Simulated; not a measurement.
# The band structure of MgH₂

MgH₂ (space group P4₂/mnm, No. 136); a = 4.517 Å and c = 3.021 Å. The plot shows bands computed with PBE (a plane-wave cutoff of 420 eV and 6 × 6 × 8 k-points). Dots are the computed points. Zero is the top of the valence band.

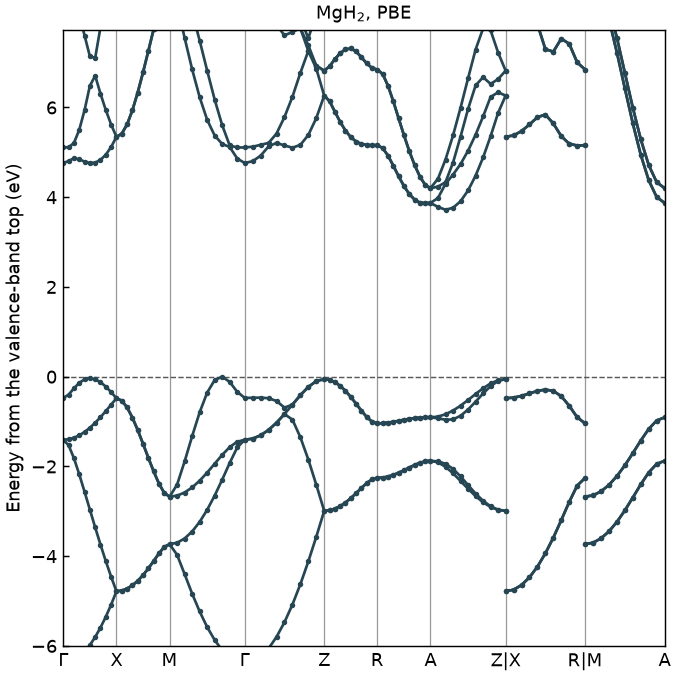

## Read from the plot

1. Where on the path is the highest filled state?
2. Where does the lowest empty state lie?
3. Is the gap on this path direct, and how large is it?

## Answers

1. Between Γ and M (about 30 % of the way from Γ).
2. Between A and Z (about 20 % of the way from A).
3. Indirect, 3.72 eV; the smallest vertical gap is 4.52 eV.

Gaps from PBE tend to fall short of measured ones, often by a third or more.

The run (SCF and bands, PBE, MgH2, 6 atoms, k-mesh 6×6×8, cutoff 420 eV) took 8.8 s on 1 × NVIDIA H100 80GB HBM3 (shared by up to 3 runs) with 4 threads of AMD EPYC 7R13 (Zen 3), shared host.
